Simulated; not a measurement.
# CH₄O (triplet): one geometry, many settings at distance C1–H5 along a hydrogen transfer = 1.603 Å

Aim: run CH₄O (triplet) at one geometry under a spread of methods and options, and see what each costs and gives.

Method: the settings change from run to run; program: unnamed code, Gaussian basis.

8 further runs of the same task are left out: 2 for a mislabelled method, 6 that didn't finish.

### 1 The system

The geometry derives from fragments relaxed apart (PBE0/def2-TZVP) and kept rigid, so it is no stationary point. A hydrogen atom is moved between rigid fragments.

6 atoms, charge 0, spin multiplicity 3.

Atoms are counted from 1 here; the program's logs count them from 0.

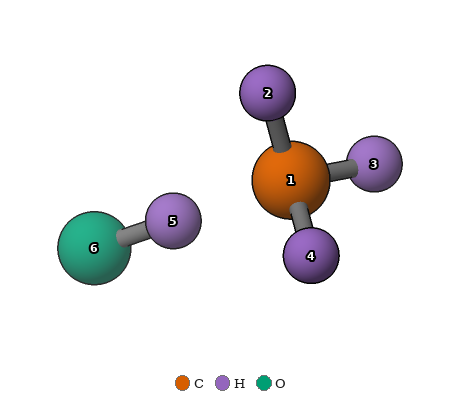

The geometry (carbon orange, hydrogen purple, oxygen teal); atoms are numbered from 1 in the order of the file.

### 2 CCSD on UHF/STO-3G

File in.yaml:

```yaml
crystal:
  periodic: [false, false, false]
  atoms:
    - {symbol: C, position_ang: [-1.353350, 0.000000, 0.000000]}
    - {symbol: H, position_ang: [-1.716556, 1.027301, 0.000000]}
    - {symbol: H, position_ang: [-1.716556, -0.513650, 0.889668]}
    - {symbol: H, position_ang: [-1.716556, -0.513650, -0.889669]}
    - {symbol: H, position_ang: [0.249650, 0.000000, 0.000000]}
    - {symbol: O, position_ang: [1.324650, 0.000000, 0.000000]}
basis:
  gaussian: {orbitals: STO-3G}
magnetization: {spin_polarized: true, initial_magnetization: 2}
correlation: {method: ccsd, electrons: valence, diis_vectors: 12}
```

Command:

```sh
$ dft run in.yaml --threads 1 --pin off --events-out ev --progress --plain --max-ram 2393MiB
```

Standard output, cut to the lines that bear on the results:

```text
Functional definition: HF
  name "HF"
  cite "Fock, Z. Phys. 61, 126 (1930) doi:10.1007/BF01340294"
  parent pbe
[...]
183 factors; integrals over basis functions are off by at most 4.0e-5 eV
[...]
mean field -3086.69291557 eV, -113.4338724115 hartree, gradient 3.8e-6 eV, S^2 2.050386; 7 other end points of the search recorded, 0 dependent functions left out
determinant -3086.69291557 eV, -113.4338724115 hartree, with singles and doubles -3089.16231251 eV, -113.5246210754 hartree
determinant -3084.17054091 eV, -113.3411768525 hartree, with singles and doubles -3086.61407071 eV, -113.4309749166 hartree
2 core orbitals not correlated: weight in the atoms' cores, before any rotation towards them, 1.000 or more for the frozen orbitals, at most 0.000 for the correlated occupied ones
reference -3086.69291557 eV, -113.4338724115 hartree; 8, 6 occupied and 4, 6 virtual orbitals, 183 factors
second order -1.63803643 eV of doubles, -0.00000000 eV of singles
cycle   1  -2.46916427 eV  change    2.3e-4 eV  update   5.0e-4
[...]
cycle   7  -2.46930800 eV  change   -7.9e-6 eV  update   1.8e-6
Total energy: -3089.16222357 eV, -113.5246178069 hartree
```

Run time: 0.3 s. Hardware: 1 thread of Arm Neoverse V2, shared host.

From the report: ⟨S²⟩ of the determinant 2.050 (pure triplet: 2.00); correlation -2.4693 eV; T1 0.010; largest double amplitude 0.11.

### 3 MP2 on ROHF/STO-3G

in.yaml: that of step 2 with these lines changed.

```diff
@@ -11,3 +11,3 @@
   gaussian: {orbitals: STO-3G}
-magnetization: {spin_polarized: true, initial_magnetization: 2}
-correlation: {method: ccsd, electrons: valence, diis_vectors: 12}
+magnetization: {spin_polarized: false, initial_magnetization: 2}
+correlation: {method: mp2, electrons: outside_noble_gas}
```

Same command.

Standard output, cut to the lines that bear on the results:

```text
Functional definition: HF
  name "HF"
  cite "Fock, Z. Phys. 61, 126 (1930) doi:10.1007/BF01340294"
  parent pbe
[...]
183 factors; integrals over basis functions are off by at most 4.0e-5 eV
[...]
mean field -3086.37070064 eV, -113.4220312313 hartree, gradient 7.4e-6 eV, S^2 2.000000; 4 other end points of the search recorded, 0 dependent functions left out
[...]
2 core orbitals not correlated: weight in the atoms' cores, before any rotation towards them, 1.000 or more for the frozen orbitals, at most 0.000 for the correlated occupied ones
reference -3086.37070064 eV, -113.4220312313 hartree; 8, 6 occupied and 4, 6 virtual orbitals, 183 factors
second order -1.75337202 eV of doubles, -0.10807450 eV of singles
Total energy: -3088.23214716 eV, -113.4904381290 hartree
```

Wall time 0.12 s (1 thread of Arm Neoverse V2, shared host).

### 4 BCCD(T) on ROHF/STO-3G

in.yaml: that of step 3 with these lines changed.

```diff
@@ -12,2 +12,3 @@
 magnetization: {spin_polarized: false, initial_magnetization: 2}
-correlation: {method: mp2, electrons: outside_noble_gas}
+correlation: {method: bccd_t, electrons: outside_noble_gas}
+output: {forces: true}
```

Same command.

Standard output, cut to the lines that bear on the results:

```text
Functional definition: HF
  name "HF"
  cite "Fock, Z. Phys. 61, 126 (1930) doi:10.1007/BF01340294"
  parent pbe
[...]
183 factors; integrals over basis functions are off by at most 4.0e-5 eV
[...]
mean field -3086.37070064 eV, -113.4220312313 hartree, gradient 7.4e-6 eV, S^2 2.000000; 6 other end points of the search recorded, 0 dependent functions left out
[...]
determinant -3086.37070064 eV, -113.4220312313 hartree, with singles and doubles -3089.16305129 eV, -113.5246482250 hartree
determinant -3084.08998056 eV, -113.3382163144 hartree, with singles and doubles -3086.61385278 eV, -113.4309669076 hartree
2 core orbitals not correlated: weight in the atoms' cores, before any rotation towards them, 1.000 or more for the frozen orbitals, at most 0.000 for the correlated occupied ones
reference -3086.37070064 eV, -113.4220312313 hartree; 8, 6 occupied and 4, 6 virtual orbitals, 183 factors
second order -1.75337202 eV of doubles, -0.10807450 eV of singles
cycle   1  -2.80167285 eV  change   -9.3e-3 eV  update   9.5e-3
[...]
cycle   5  -2.78957676 eV  change   2.8e-10 eV  update  6.7e-10
perturbative correction -0.01130488 eV, -0.0004154468 hartree
[...]
Total energy: -3089.17158229 eV, -113.5249617333 hartree
Atom 0 at    -1.353350     0.000000     0.000000 Å, force    -0.341080    -0.003355    -0.000000 eV/Å
Atom 1 at    -1.716556     1.027301     0.000000 Å, force     0.244745     1.013225    -0.000000 eV/Å
Atom 2 at    -1.716556    -0.513650     0.889668 Å, force     0.243860    -0.505270     0.878919 eV/Å
Atom 3 at    -1.716556    -0.513650    -0.889669 Å, force     0.243860    -0.505270    -0.878919 eV/Å
Atom 4 at     0.249650     0.000000     0.000000 Å, force    -1.822037    -0.000085     0.000000 eV/Å
Atom 5 at     1.324650     0.000000     0.000000 Å, force     1.430652     0.000755     0.000000 eV/Å
Dipole moment:    -0.258850    -0.000094    -0.000000 e Å
```

Wall time 0.75 s (1 thread of Arm Neoverse V2, shared host).

From the report: correlation -2.8009 eV; largest double amplitude 0.11.

### 5 BCCD(T) on UHF/STO-3G

in.yaml: that of step 4 with these lines changed.

```diff
@@ -11,4 +11,4 @@
   gaussian: {orbitals: STO-3G}
-magnetization: {spin_polarized: false, initial_magnetization: 2}
-correlation: {method: bccd_t, electrons: outside_noble_gas}
-output: {forces: true}
+magnetization: {spin_polarized: true, initial_magnetization: 2}
+correlation: {method: bccd_t, electrons: all, diis_vectors: 12}
+scf: {lower_state_search: off}
```

Launched as before.

Standard output, cut to the lines that bear on the results:

```text
Functional definition: HF
  name "HF"
  cite "Fock, Z. Phys. 61, 126 (1930) doi:10.1007/BF01340294"
  parent pbe
[...]
183 factors; integrals over basis functions are off by at most 4.0e-5 eV
[...]
mean field -3086.69291557 eV, -113.4338724115 hartree, gradient 3.8e-6 eV, S^2 2.050386; 0 other end points of the search recorded, 0 dependent functions left out
reference -3086.69291557 eV, -113.4338724115 hartree; 10, 8 occupied and 4, 6 virtual orbitals, 183 factors
second order -1.64915770 eV of doubles, -0.00000000 eV of singles
cycle   1  -2.13782929 eV  change   -4.9e-1 eV  update   5.6e-2
[...]
cycle  10  -2.47744191 eV  change    2.1e-5 eV  update   1.4e-5
perturbative correction -0.01146001 eV, -0.0004211474 hartree
Total energy: -3089.18181748 eV, -113.5253378698 hartree
Checks for a lower state left out: stability, starts, cluster_reference, orbital_swaps, neighbouring_geometries, increment
```

It took 0.33 s on 1 thread of Arm Neoverse V2, shared host.

From the report: ⟨S²⟩ of the determinant 2.050 (pure triplet: 2.00); correlation -2.4889 eV; largest double amplitude 0.11.

### 6 CCSDT/STO-3G

in.yaml: that of step 5 with these lines changed.

```diff
@@ -11,4 +11,5 @@
   gaussian: {orbitals: STO-3G}
-magnetization: {spin_polarized: true, initial_magnetization: 2}
-correlation: {method: bccd_t, electrons: all, diis_vectors: 12}
-scf: {lower_state_search: off}
+magnetization: {spin_polarized: false, initial_magnetization: 2}
+hamiltonian: {xc: {name: PBE}}
+correlation: {method: ccsdt, electrons: valence}
+output: {forces: true}
```

The command is unchanged.

Standard output, cut to the lines that bear on the results:

```text
Functional definition: PBE
  name "PBE"
  cite "Perdew, Burke & Ernzerhof, Phys. Rev. Lett. 77, 3865 (1996) doi:10.1103/PhysRevLett.77.3865"
  parent pbe
[...]
220 factors; integrals over basis functions are off by at most 4.0e-8 eV
[...]
mean field -3098.63580271 eV, -113.8727654188 hartree, gradient 1.6e-10 eV, S^2 2.000000; 10 other end points of the search recorded, 0 dependent functions left out
[...]
2 core orbitals not correlated: weight in the atoms' cores, before any rotation towards them, 1.000 or more for the frozen orbitals, at most 0.000 for the correlated occupied ones
reference -3086.05118780 eV, -113.4102893511 hartree; 8, 6 occupied and 4, 6 virtual orbitals, 220 factors
second order -1.91292130 eV of doubles, -0.32917568 eV of singles
cycle   1  -2.76408035 eV  change   -5.1e-1 eV  update   5.8e-2
[...]
cycle   5  -3.10892573 eV  change   -1.3e-9 eV  update   1.3e-9
[...]
WARN: the results are in doubt because the forces break the atoms' symmetry
Total energy: -3089.16011353 eV, -113.5245402642 hartree
Atom 0 at    -1.353350     0.000000     0.000000 Å, force    -0.333374    -0.003283    -0.000702 eV/Å
Atom 1 at    -1.716556     1.027301     0.000000 Å, force     0.242551     1.020039     0.000452 eV/Å
Atom 2 at    -1.716556    -0.513650     0.889668 Å, force     0.241783    -0.508476     0.884844 eV/Å
Atom 3 at    -1.716556    -0.513650    -0.889669 Å, force     0.241571    -0.508935    -0.884734 eV/Å
Atom 4 at     0.249650     0.000000     0.000000 Å, force    -1.836482    -0.000089    -0.000019 eV/Å
Atom 5 at     1.324650     0.000000     0.000000 Å, force     1.443951     0.000745     0.000158 eV/Å
Dipole moment:    -0.258574    -0.000092    -0.000020 e Å
In doubt: the forces break the atoms' symmetry
```

Wall time 11 s (1 thread of Arm Neoverse V2, shared host).

From the report: correlation -3.1089 eV; T1 0.026; largest double amplitude 0.11. The orbitals are Kohn-Sham ones, so correlation energy and T1 don't compare with those on Hartree-Fock orbitals. Mind the lines of doubt at the end of the log.

### 7 CCSDT on UHF/6-31G*

in.yaml: that of step 6 with these lines changed.

```diff
@@ -10,6 +10,4 @@
 basis:
-  gaussian: {orbitals: STO-3G}
-magnetization: {spin_polarized: false, initial_magnetization: 2}
-hamiltonian: {xc: {name: PBE}}
-correlation: {method: ccsdt, electrons: valence}
-output: {forces: true}
+  gaussian: {orbitals: "6-31G*", point_charges: [{charge: -0.50, position_ang: [4.021, 0.277, 0.284]}]}
+magnetization: {spin_polarized: true, initial_magnetization: 2}
+correlation: {method: ccsdt, electrons: outside_noble_gas}
```

Same command.

Standard output, cut to the lines that bear on the results:

```text
Functional definition: HF
  name "HF"
  cite "Fock, Z. Phys. 61, 126 (1930) doi:10.1007/BF01340294"
  parent pbe
[...]
669 factors; integrals over basis functions are off by at most 2.1e-7 eV
[...]
mean field -3126.76691155 eV, -114.9065646007 hartree, gradient 1.3e-6 eV, S^2 2.041151; 10 other end points of the search recorded, 0 dependent functions left out
determinant -3126.76691155 eV, -114.9065646007 hartree, with singles and doubles -3134.73136784 eV, -115.1992529708 hartree
determinant -3126.76401875 eV, -114.9064582922 hartree, with singles and doubles -3134.72851291 eV, -115.1991480540 hartree
determinant -3124.48178986 eV, -114.8225879275 hartree, with singles and doubles -3131.99900370 eV, -115.0988404407 hartree
determinant -3126.76691155 eV, -114.9065646007 hartree, with singles and doubles -3134.73172354 eV, -115.1992660426 hartree
determinant -3126.76401875 eV, -114.9064582922 hartree, with singles and doubles -3134.72884658 eV, -115.1991603162 hartree
2 core orbitals not correlated: weight in the atoms' cores, before any rotation towards them, 1.000 or more for the frozen orbitals, at most 0.000 for the correlated occupied ones
reference -3126.76691155 eV, -114.9065646007 hartree; 8, 6 occupied and 28, 30 virtual orbitals, 669 factors
second order -6.99445635 eV of doubles, -0.00000000 eV of singles
cycle   1  -7.64717795 eV  change   -6.5e-1 eV  update   6.6e-2
[...]
cycle  16  -8.11283426 eV  change   -9.4e-7 eV  update   8.2e-7
Total energy: -3134.87974581 eV, -115.2047057607 hartree
```

Run time: 31 s. Hardware: 1 thread of Arm Neoverse V2, shared host; peak memory 0.34 GiB.

From the report: ⟨S²⟩ of the determinant 2.041 (pure triplet: 2.00); correlation -8.1128 eV; T1 0.012; largest double amplitude 0.06.

### 8 All runs side by side

 † marks a result that the program doubts.

| level | correlated | functions | energy (eV) | time |
| --- | --- | --- | --- | --- |
| CCSD on UHF/STO-3G | valence | 14 | -3089.1622 | 0.3 s |
| MP2 on ROHF/STO-3G | outside noble gas | 14 | -3088.2321 | 0.12 s |
| BCCD(T) on ROHF/STO-3G | outside noble gas | 14 | -3089.1716 | 0.75 s |
| BCCD(T) on UHF/STO-3G | all | 14 | -3089.1818 | 0.33 s |
| CCSDT/STO-3G (on PBE orbitals) † | valence | 14 | -3089.1601 | 11 s |
| CCSDT on UHF/6-31G* (beside a point charge) | outside noble gas | 38 | -3134.8797 | 31 s |

### 9 Summary of results

| quantity | value |
| --- | --- |
| runs | 6 |
| quickest | MP2 on ROHF/STO-3G, 0.12 s |
| slowest | CCSDT on UHF/6-31G* (beside a point charge), 31 s |

What this shows: Total energies in different bases, with other cores or another treatment of relativity can't be set against each other. CCSDT on UHF/6-31G* (beside a point charge) took 259 times as long as MP2 on ROHF/STO-3G; the jobs differ in more than the method.
